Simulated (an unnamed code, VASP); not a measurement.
# NaH in two plane-wave programs

Aim: how closely do two programs agree when they are given the same cell, functional and k mesh?

Program: the unnamed code. Level of theory: plane waves, with VASP 6.6.1 beside it; single point at PBEsol. Results are calculated unless marked as measured.

### Step 1. The structure

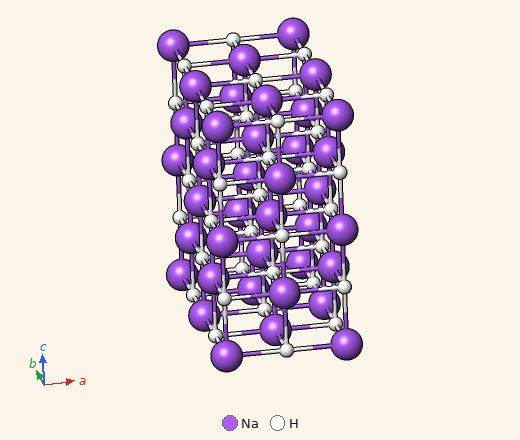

Start, viewed slightly off an axis; sodium purple, hydrogen white. 1×2×2 cells are drawn. This picture shows the conventional cell, with its axes. Some periodic images of atoms are drawn too.

Structure file:

```
Na H
1.0
     0.00000    2.44000    2.44000
     2.44000    0.00000    2.44000
     2.44000    2.44000    0.00000
Na H
1 1
Direct
  0.00000 0.00000 0.00000
  0.50000 0.50000 0.50000
```

### Step 2. VASP: single point, PBEsol

A single point gives forces, pressure and levels at one fixed geometry, so differences don't come from the geometry; what else differs is listed under the comparison.

Lines of VASP's logs that name or quote its potential files are left out.

INCAR

```
SYSTEM = NaH
PREC = Accurate
ENCUT = 400
EDIFF = 1E-05
NELM = 100
ISMEAR = 0
SIGMA = 0.05
LREAL = .FALSE.
ALGO = Normal
GGA = PS
NBANDS = 10
LORBIT = 11
LWAVE = .FALSE.
LCHARG = .FALSE.
KPAR = 4
```

POSCAR

```
NaH
1.0
    0.0000000000      2.4400000000      2.4400000000
    2.4400000000      0.0000000000      2.4400000000
    2.4400000000      2.4400000000      0.0000000000
Na H
1 1
Direct
    0.0000000000      0.0000000000      0.0000000000
    0.5000000000      0.5000000000      0.5000000000
```

KPOINTS

```
Automatic mesh
0
Gamma
8 8 8
0 0 0
```

The projector-augmented-wave data sets are Na_pv and H (PBE family, release 64).

The run is started by

```bash
> mpirun -np 4 vasp_std
```

Numbers of over 12 decimals in the logs are rounded to 6 here.

Log:

```text
[banner, memory and clock lines left out]
running    4 mpi-ranks, on    1 nodes
 distrk:  each k-point on    1 cores,    4 groups
 distr:  one band on    1 cores,    1 groups

 POSCAR found type information on POSCAR NaH
 POSCAR found :  2 types and       2 ions
|                                                                             |
|               ----> ADVICE to this user running VASP <----                  |
|                                                                             |
|     You enforced a specific xc type in the INCAR file but a different       |
|     [... a line on the potential file left out ...]
|     I HOPE YOU KNOW WHAT YOU ARE DOING!                                     |
|                                                                             |

 LDA part: xc-table for (Slater+PW92), standard interpolation
 POSCAR, INCAR and KPOINTS ok, starting setup
 FFT: planning ... GRIDC
 FFT: planning ... GRID_SOFT
 FFT: planning ... GRID
 WAVECAR not read
 entering main loop
       N       E                     dE             d eps       ncg     rms          rms(c)
DAV:   1     0.255668919636E+02    0.25567E+02   -0.41368E+03   592   0.668E+02
DAV:   2    -0.466183413555E+01   -0.30229E+02   -0.30008E+02   596   0.159E+02
DAV:   3    -0.544217657551E+01   -0.78034E+00   -0.77947E+00   706   0.280E+01
DAV:   4    -0.544706571996E+01   -0.48891E-02   -0.48888E-02   676   0.209E+00
DAV:   5    -0.544711608412E+01   -0.50364E-04   -0.50363E-04   644   0.223E-01    0.286E+00
DAV:   6    -0.515389033711E+01    0.29323E+00   -0.30741E-01   718   0.344E+00    0.132E+00
DAV:   7    -0.507519794356E+01    0.78692E-01   -0.27255E-01   636   0.239E+00    0.328E-01
DAV:   8    -0.507778950063E+01   -0.25916E-02   -0.68781E-03   644   0.104E+00    0.589E-02
DAV:   9    -0.507777831810E+01    0.11183E-04   -0.67207E-04   716   0.334E-01    0.173E-02
DAV:  10    -0.507777053450E+01    0.77836E-05   -0.35356E-05   646   0.438E-02
   1 F= -.50777705E+01 E0= -.50777705E+01  d E =-.509572E-14
```

Parts of OUTCAR (step 2):

```text
ion  position               nearest neighbor table
   1  0.000  0.000  0.000-
   2  0.500  0.500  0.500-

  LATTYP: Found a face centered cubic cell.
 ALAT       =     4.8800000000

 Subroutine GETGRP returns: Found 48 space group operations
 (whereof 48 operations were pure point group operations)

The static configuration has the point symmetry O_h .

 Found     29 irreducible k-points:

   k-points           NKPTS =     29   k-points in BZ     NKDIM =     29   number of bands    NBANDS=     10

   dimension x,y,z NGX =    24 NGY =   24 NGZ =   24
   dimension x,y,z NGXF=    48 NGYF=   48 NGZF=   48

   ENCUT  =  400.0 eV  29.40 Ry    5.42 a.u.   5.63  5.63  5.63*2*pi/ulx,y,z

   NELECT =       8.0000    total number of electrons

 k-points in reciprocal lattice and weights: Automatic mesh
   0.00000000  0.00000000  0.00000000       0.002
   0.12500000  0.00000000  0.00000000       0.016
   0.25000000  0.00000000  0.00000000       0.016
   0.37500000  0.00000000  0.00000000       0.016
   0.50000000  0.00000000  0.00000000       0.008
   0.12500000  0.12500000  0.00000000       0.012
   0.25000000  0.12500000  0.00000000       0.047
   0.37500000  0.12500000  0.00000000       0.047
   0.50000000  0.12500000  0.00000000       0.047
[...]
-0.37500000  0.50000000  0.12500000       0.023
  -0.25000000  0.50000000  0.25000000       0.012

 average (electrostatic) potential at core
       1 -48.9357       2 -33.8053

 E-fermi :  -0.9322

 k-point     1 :       0.0000    0.0000    0.0000
  band No.  band energies     occupation
      1     -23.2319      2.00000
      2     -23.2319      2.00000
      3     -23.2319      2.00000
      4      -4.8242      2.00000
      5       8.9771      0.00000
      6      13.9969      0.00000
      7      13.9969      0.00000
      8      13.9969      0.00000
      9      14.8775      0.00000
    ...

 k-point     2 :       0.1250    0.0000    0.0000
  band No.  band energies     occupation
      1     -23.2448      2.00000
      2     -23.2335      2.00000
      3     -23.2335      2.00000
      4      -4.5590      2.00000
      5       8.1025      0.00000
      6      11.4109      0.00000
      7      13.2113      0.00000
      8      13.2113      0.00000
      9      15.8510      0.00000
    ...

 k-point     3 :       0.2500    0.0000    0.0000
  band No.  band energies     occupation
      1     -23.2757      2.00000
      2     -23.2372      2.00000
      3     -23.2371      2.00000
      4      -3.8033      2.00000
      5       5.7958      0.00000
      6       9.9770      0.00000
      7      12.4507      0.00000
      8      12.4507      0.00000
      9      15.7936      0.00000
    ...

  Total       -0.3029272     -0.3029272     -0.3029272     -0.0000000     -0.0000000      0.0000000
  in kB      -16.7051139    -16.7051139    -16.7051139     -0.0000000     -0.0000000      0.0000000
  external PRESSURE =     -16.7051139 kB  Pullay stress =       0.0000000 kB

  energy-cutoff  :      400.00
  volume of cell :       29.05
      direct lattice vectors                 reciprocal lattice vectors
     0.000000000  2.440000000  2.440000000    -0.204918033  0.204918033  0.204918033
     2.440000000  0.000000000  2.440000000     0.204918033 -0.204918033  0.204918033
     2.440000000  2.440000000  0.000000000     0.204918033  0.204918033 -0.204918033

 POSITION                                       TOTAL-FORCE (eV/Angst)
 -----------------------------------------------------------------------------------
      0.00000      0.00000      0.00000         0.000000      0.000000     -0.000000
      2.44000      2.44000      2.44000         0.000000      0.000000      0.000000
 -----------------------------------------------------------------------------------
    total drift:                                0.000000     -0.000000     -0.000000

  FREE ENERGIE OF THE ION-ELECTRON SYSTEM (eV)
  ---------------------------------------------------
  free  energy   TOTEN  =        -5.0777705345 eV

  energy  without entropy=       -5.0777705345  energy(sigma->0) =       -5.07777053

 total charge
# of ion       s       p       d       tot
------------------------------------------
    1        0.060   5.988   0.000   6.047
    2        0.498   0.001   0.000   0.498
--------------------------------------------------
tot          0.557   5.988   0.000   6.546

[... 3 further parts left out ...]
```

The run ends at a pressure of -1.67 GPa.

### Step 3. The unnamed code: single point, PBEsol

The unnamed code runs on its default PAW (the set named soft_2) files.

The same cell, functional, mesh and smearing now go to the unnamed code, which takes its cutoff from its data sets.

input.yaml

```yaml
crystal:
  lattice:
    - [0.0, 2.44, 2.44]
    - [2.44, 0.0, 2.44]
    - [2.44, 2.44, 0.0]
  atoms:
    - { symbol: Na, position: [0.0, 0.0, 0.0] }
    - { symbol: H, position: [0.5, 0.5, 0.5] }
hamiltonian:
  xc: pbesol
  pseudopotentials: { kind: paw }
kpoints:
  mp_grid: { grid: [8, 8, 8] }
scf:
  occupations: { method: gaussian, width: 0.05 }
  n_extra_bands: 4
output:
  forces: true
  stress: true
  eigenvalues: true
```

The run is started by

```bash
> dft run input.yaml --threads 2 --pin off --max-ram 4608MiB --backend cpu --events-out ev --progress --plain --runs-dir out
```

Log:

```text
scf.n_extra_bands = 4 over 5 filled bands (N_el = 10.0): the run solves 9 bands
Engine: dft, aarch64-unknown-linux-gnu
Pseudopotentials: kind: paw
Pseudopotential: Na, paw, valence charge 9, recommended cutoff 420 eV (normal), Na.paw
Pseudopotential: H, paw, valence charge 1, recommended cutoff 420 eV (normal), H.paw
Functional definition: PBEsol
  exchange = pbesol_x
  correlation = pbesol_c
Crystal: 2 atoms, lattice volume = 29.054 Å³
Basis set: ecut = 420 eV, 537 PW (Γ), exchange–correlation on 48×48×48 points (8 copies of the dense FFT grid, shifted against one another)
Bands: 9, of which v1, the nominal top of the filled ones, is band 5 counted from 1 (4 counted from 0)
Symmetry: 48 space group operations
Space group: Fm-3m (ITA 225), of the structure as read, at distance tolerance 3.1e-5 Å
k-points: 29 of 512
Non-local potential: Na, projectors of the file, l = 0: 3, l = 1: 2, l = 2: 1
Non-local potential: H, projectors of the file, l = 0: 2, l = 1: 1
PAW form: soft (Blöchl's): semilocal exchange-correlation on the pseudo side does not see the compensation charge
PAW frozen core: Na, regenerated for the run's functional, and the local potential with it (the file was generated under x = pbe(κ = 0.804, μ = 0.219515), c = pbe(β = 0.066725))
PAW one-centre angular grid: Na, 110 points (default); XC on 64 Gauss nodes
PAW one-centre angular grid: H, 110 points (default); XC on 64 Gauss nodes
Initial density: superposition of atomic densities (neutral atoms: chi_scale 0, normalization atom), corrected by the library's trained network
Initial wavefunctions: pseudopotential atomic-orbital guess
Functional: x = pbesol(κ = 0.804, μ = 0.123457), c = pbesol(β = 0.046)
SCF iter   1: F=—  HF=-1491.908769 eV  |F-HF|=—  |Δ(HF+E_count)|=         —  Δρ=6.35e-3  dr2=1.02e-2  ethr=1.77e-3  ⟨swp⟩=5.1  Hψ=1686  notcnv=0
preconditioner: auto → none  [insulator: Δε(μ)=3.422 eV  Ē_g=10.742 eV  σ=0.050 eV  W_gap=1.00  n_scr=8 (ndim 8)  ℏωp=9.7 eV  f_vac=0.000  D(μ)=0.00/eV (n_scr^D=0)  ε∞_Penn≈1.8]
SCF iter   2: F=—  HF=-1491.904864 eV  |F-HF|=—  |Δ(HF+E_count)|=   3.91e-3  Δρ=1.80e-3  dr2=8.49e-4  ethr=1.02e-4  ⟨swp⟩=1.6  Hψ=509  notcnv=0
SCF iter   3: F=—  HF=-1491.904592 eV  |F-HF|=—  |Δ(HF+E_count)|=   2.71e-4  Δρ=8.17e-5  dr2=1.14e-6  ethr=8.49e-6  ⟨swp⟩=1.9  Hψ=287  notcnv=0
SCF iter   4: F=—  HF=-1491.904580 eV  |F-HF|=—  |Δ(HF+E_count)|=   1.23e-5  Δρ=2.04e-5  dr2=9.05e-8  ethr=1.14e-8  ⟨swp⟩=2.9  Hψ=402  notcnv=0
iter 5 did not close the SCF: its close was put off for the readings that it lacked (scf_convergence_deferred on its scf_iter line)
SCF iter   5: F=-1491.904580 eV  HF=-1491.904580 eV  |F-HF|=2.56e-10  |Δ(HF+E_count)|=   1.72e-7  Δρ=3.69e-6  dr2=2.96e-9  ethr=9.05e-10  ⟨swp⟩=2.0  Hψ=290  notcnv=0
SCF iter   6: F=-1491.904580 eV  HF=-1491.904580 eV  |F-HF|=3.12e-11  |Δ(HF+E_count)|=  9.67e-10  Δρ=4.59e-7  dr2=1.69e-11  ethr=2.96e-11  ⟨swp⟩=1.7  Hψ=777  notcnv=0
SCF 1 converged in 6 iterations: F = -1491.904580 eV  dr2 = 1.69e-11
  greatest PAW one-centre occupation: 0.999 electrons in one spin orbital (limit 2), on the Na atom at site 0 (counted from 0), in its partial waves of l = 0
SCF converged after 6 iterations
Free energy (F): -1491.904580 eV
Harris-Foulkes:  -1491.904580 eV  (|F-HF|=3.12e-11)
Internal energy: -1491.904580 eV  (E = F + TS)
E sigma→0 (E₀):  -1491.904580 eV
Fermi energy:    2.459213 eV
--- Per-component energies (eV) ---
  E_band       = -227.850362
  E_kinetic    = 133.529084
  E_local      = -1338.195954  (includes V_loc(G=0)·N_el)
  E_nonlocal   = 117.197941
  E_hartree    = 479.959319
  E_xc         = -47.033685
  E_vxc        = -60.903953  (∫ρ·V_xc dr)
  E_paw        = -253.795587  (= ΣΔE_a)
  E_vpaw       = -39.394974  (= ΣTr[D̂ρ^β])
  E_aug_tail   = -0.001164  (compensation charges beyond the density's cutoff)
  E_ewald      = -583.619228
  E_core_change = 0.054694  (= ΣΔE_core)
  E_smearing   = -0.000000  (= −TS)
  E_closure    = 0.000000  (closes the sum)
  Σ components = -1491.904580   (vs F -1491.904580, Δ=0.00e0)
--- Forces (eV/Å), atoms counted from 1 ---
  atom   1  Na    -0.00000000     0.00000000     0.00000000
  atom   2  H      0.00000000    -0.00000000    -0.00000000
  max |Σ_I F_I| component: 1.26e-30 eV/Å
--- Stress (GPa, compression-positive) ---
       -1.185596       0.000000      -0.000000
        0.000000      -1.185596      -0.000000
       -0.000000       0.000000      -1.185596
  P = ⅓ Tr σ = -1.1856 GPa (-11.856 kbar)
--- Band table (eV; the first three rows and the last of 29) ---
  k-point 0: bands = ["-49.3119", "-21.3595", "-21.3595", "-21.3595", "-2.9311", "10.8628", "15.8587", "15.8587", "15.8587"]
  k-point 1: bands = ["-49.3110", "-21.3724", "-21.3610", "-21.3610", "-2.6673", "9.9863", "13.2869", "15.0821", "15.0821"]
  k-point 2: bands = ["-49.3088", "-21.4033", "-21.3648", "-21.3648", "-1.9153", "7.6784", "11.8573", "14.3220", "14.3220"]
  k-point 28: bands = ["-49.3039", "-21.4132", "-21.4132", "-21.3910", "0.6979", "6.4285", "6.4285", "8.7633", "16.6221"]
```

Elapsed: 0.81 s, on 2 threads of Arm Neoverse N1, shared host; peak memory 0.25 GiB; 1.2 s of CPU time.

The run ends at a pressure of -1.19 GPa.

### Step 4. Comparison

Known differences besides the PAW data sets themselves: the data sets hold 10 valence electrons in the unnamed code (default PAW (the set named soft_2) files) and 8 in VASP; the cutoff is 420 eV in the unnamed code and 400 eV in VASP; the unnamed code makes its cores anew for this functional, VASP keeps those of its PBE data sets; VASP leaves aspherical gradient terms in its spheres out (LASPH is not set), the unnamed code keeps them. Total energies have different zeros and are not compared.

Both answers:

| quantity | unnamed code | VASP | difference |
| --- | --- | --- | --- |
| pressure (GPa) | -1.19 | -1.67 | +0.48 |
| gap on the k mesh (eV) | 3.522 | 3.516 | +0.007 |

The unnamed code's pressure holds a Pulay correction of 0.06 GPa; VASP's holds none.

### Step 5. Outcome

```json
{
  "difference in gap on the k mesh (single point, PBEsol)": "0.0066 eV"
}
```

**Reading.** The difference in gap on the k mesh is 0.0066 eV (single point, PBEsol), within the 0.08 eV picked in this series as the mark of a large difference. Differences of this kind measure data sets and numerical settings, not the functional's error against experiment.

[Lines on the potential files, build, host, timing and source positions are cut from VASP's logs without a mark.]

[Logs are printed without paths, hosts, clocks, repeated set-up lines and the standing remarks that a program may print on its own settings, such as how far it seeks lower states.]

[Hosts, paths, dates, database ids (printed as entryN), source tags and the programs' standing remarks are cut or masked in the printed files.]
